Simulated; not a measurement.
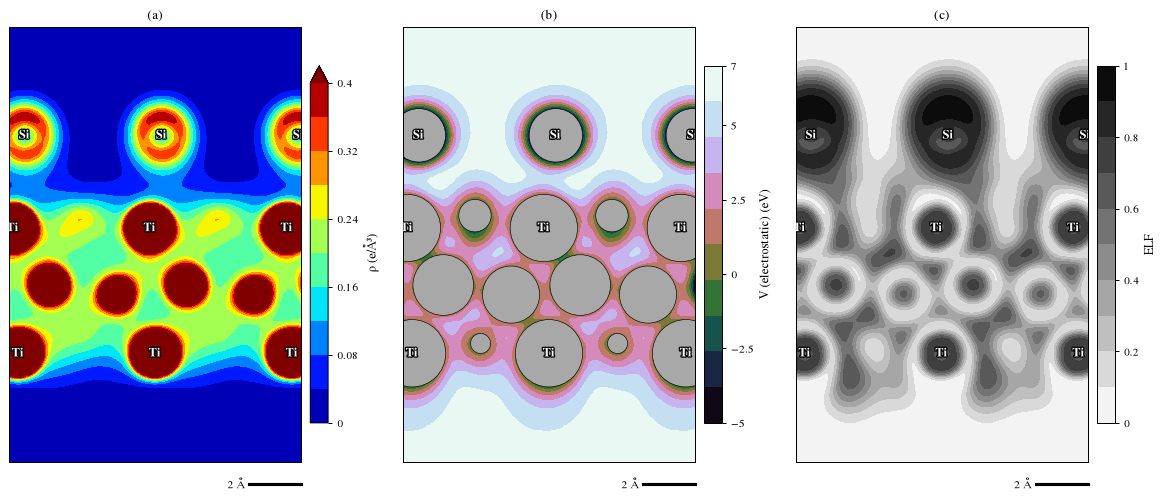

Figure. Ti9Si (slab). (a) valence pseudo-density; (b) electrostatic potential energy of an electron; (c) ELF on the (100) plane of the calculation cell, a cut from vacuum to vacuum. Grey discs cover the atomic cores in the potential map.

A point of a scan over the structure, not its minimum; not relaxed (largest force 1.8 eV/Å); computed without spin polarisation; PAW files of the earlier set (soft_1).

Theory: DFT PBE+D3(BJ), scalar-relativistic, plane waves, PAW.

Core electrons are frozen (PAW), and the valence fields are smoothed inside the atomic spheres.

Input

```
crystal:
  lattice:
    - [4.4945043382, 0.0, 0.0]
    - [-2.2472521691, 4.7862921018, 0.0]
    - [0.0, 0.0, 22.4132660637]
  atoms:
    - { symbol: Ti, position: [0.5255594, 0.0511188, 0.1784657349] }
    - { symbol: Ti, position: [0.83067128, 0.66134256, 0.1953093904] }
    - { symbol: Ti, position: [0.13578316, 0.27156632, 0.2121530459] }
    - { symbol: Ti, position: [0.35623068, 0.71246136, 0.2795276677] }
    - { symbol: Ti, position: [0.6645445056, 0.3290253357, 0.2959575213] }
    - { symbol: Ti, position: [0.9709277949, 0.9415834331, 0.3131009545] }
    - { symbol: Ti, position: [0.191859366, 0.3842771862, 0.3807438705] }
    - { symbol: Ti, position: [0.5022405383, 0.0046866772, 0.3942145273] }
    - { symbol: Ti, position: [0.8055868414, 0.6113259178, 0.4155247181] }
    - { symbol: Si, position: [1.5555868414, 1.1113259178, 0.5538356627] }
basis:
  ecutwfc: 420
kpoints:
  mp_grid: { grid: [7, 6, 1] }
hamiltonian:
  xc: pbe
  pseudopotentials: { kind: paw, paw: { folder: soft_1 } }
  dispersion: d3bj
scf:
  occupations: { method: gaussian, width: 0.1 }
output:
  forces: true
  eigenvalues: true
  write_density: true
  write_potential: true
  elf: true
  volumetric_format: npy
efield:
  axis: 3
  dipole_correction: true
  ramp_width: 0.04
```

Run with:

```sh
dft run input.yaml --threads 2 --pin off --max-ram 6144MiB --backend cpu --events-out ev --progress --plain --runs-dir out
```

> Read the bonding off the picture.

The plane passes through Ti and Si nuclei. Atoms just off the plane (Ti, 0.6 Å away) can leave unmarked features too. Ti–Si (3.61 Å): the density is about 0.09 e/Å³ at the midpoint; the ELF peaks at about 0.85 in the valence shell of Si, 1.0 Å from its nucleus, and is about 0.50 at the midpoint. The density dies away to nearly zero in the vacuum. The features right at Ti lie inside the PAW spheres, where the map follows smoothed inner orbitals and isn't to be read closely. Outside the cores the potential energy rises away from the atoms and is highest in the vacuum; its zero is arbitrary.

Time and hardware: the PBE+D3(BJ) single point behind this (10 atoms in its input) needed 80 s of wall time on 2 threads of Intel Xeon 6975P-C (Granite Rapids), with a peak memory of 1 GiB. The host was shared, and the program was a development build.
